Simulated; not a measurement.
# LiNbO₂: what the fields show

Input

```
crystal:
  lattice:
    - [2.9420949837, 0.0, 0.0]
    - [-1.4710474918, 2.5479289963, 0.0]
    - [0.0, 0.0, 10.4789054083]
  atoms:
    - { symbol: Li, position: [0.0, 0.0, 0.0] }
    - { symbol: Li, position: [0.0, 0.0, 0.5] }
    - { symbol: Nb, position: [0.3333333333, 0.6666666667, 0.75] }
    - { symbol: Nb, position: [0.6666666667, 0.3333333333, 0.25] }
    - { symbol: O, position: [0.3333333333, 0.6666666667, 0.1221952688] }
    - { symbol: O, position: [0.6666666667, 0.3333333333, 0.6221952688] }
    - { symbol: O, position: [0.3333333333, 0.6666666667, 0.3778047312] }
    - { symbol: O, position: [0.6666666667, 0.3333333333, 0.8778047312] }
basis:
  ecutwfc: 520.0
kpoints:
  mp_grid: { grid: [12, 12, 4] }
hamiltonian:
  xc: lda
  pseudopotentials: { kind: paw, paw: { folder: soft_1 } }
scf:
  occupations: { method: gaussian, width: 0.05 }
output:
  forces: true
  stress: true
  eigenvalues: true
  write_density: true
  write_potential: true
  elf: true
  volumetric_format: npy
```

Run with:

```sh
dft run input.yaml --threads 2 --pin off --max-ram 4096MiB --backend cpu --events-out ev --progress --plain --runs-dir out
```

Below, planes, directions and counts refer to the conventional cell (a = 2.94 Å, b = 2.94 Å, c = 10.48 Å, α = 90.00°, β = 90.00°, γ = 120.00°).

Space group P6₃/mmc; a point of a scan over the structure, not its minimum; changed on purpose from its base cell (mode 8 frozen in at +0.000 Å, equal normal strain along x, y and z +0.0250); not relaxed (largest force 0.9 eV/Å); computed pressure about −16 GPa in this cell; PAW files of the earlier set (soft_1).

These are results of DFT LDA, scalar-relativistic, plane waves, PAW, not measurements.

The density is the valence pseudo-density of a PAW calculation; it isn't the true density close to the nuclei.

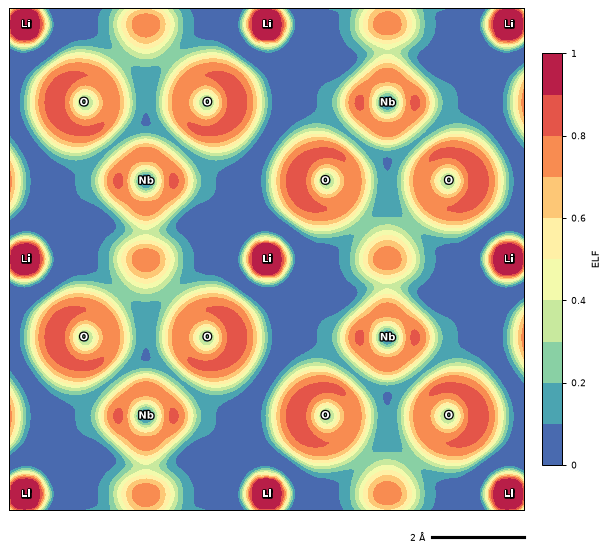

Figure 1. Electron localisation function on the (110) plane of the conventional cell.

**What does the map show?**

The plane passes through Li, Nb and O nuclei.
Li–O (2.13 Å): the ELF peaks at about 0.85 in the valence shell of O, 0.6 Å from its nucleus, and falls to about 0 next to Li; a closed-shell, largely ionic contact.
Nb–O (2.16 Å): the ELF peaks at about 0.80 in the valence shell of O, 0.6 Å from its nucleus, and drops to about 0.15 between the two atoms (no shared electron pair shows on this line).
The ELF has a maximum of about 0.80 in the space between the atoms, on no atom or two-centre bond.
The features right at Li and Nb lie inside the PAW spheres, where the map follows smoothed inner orbitals and isn't to be read closely.

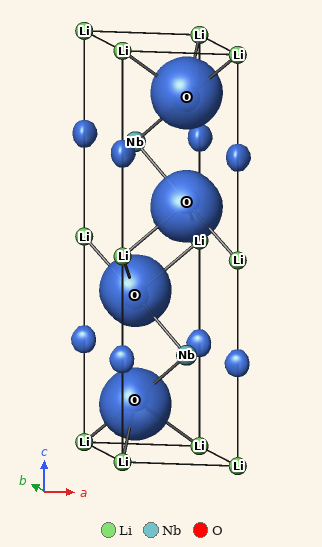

Figure 2. Isosurface of the ELF at 0.65 (blue), seen slightly off an axis. Core shells and regions of very low density are left out. Sticks mark near contacts.

**What do the ELF domains correspond to?**

At this value the surface marks out four regions wrapped around O (the valence shell of each) and two pockets between the atoms, centred on no nucleus (multi-centre or interstitial), counted in one cell of 8 atoms. Any copies at cell faces, edges or corners count once.

**Does the calculation give a band gap?**

It is gapped, with a Kohn–Sham gap of 1.5 eV on the k-point mesh (the band edges may lie off the mesh, which would make the gap smaller).

Time and hardware: the LDA single point behind this (8 atoms in its input) took 14 s of wall time on 2 threads of Arm Neoverse N1, with a peak memory of 0.46 GiB. The host was shared with other jobs. The program was a development build.
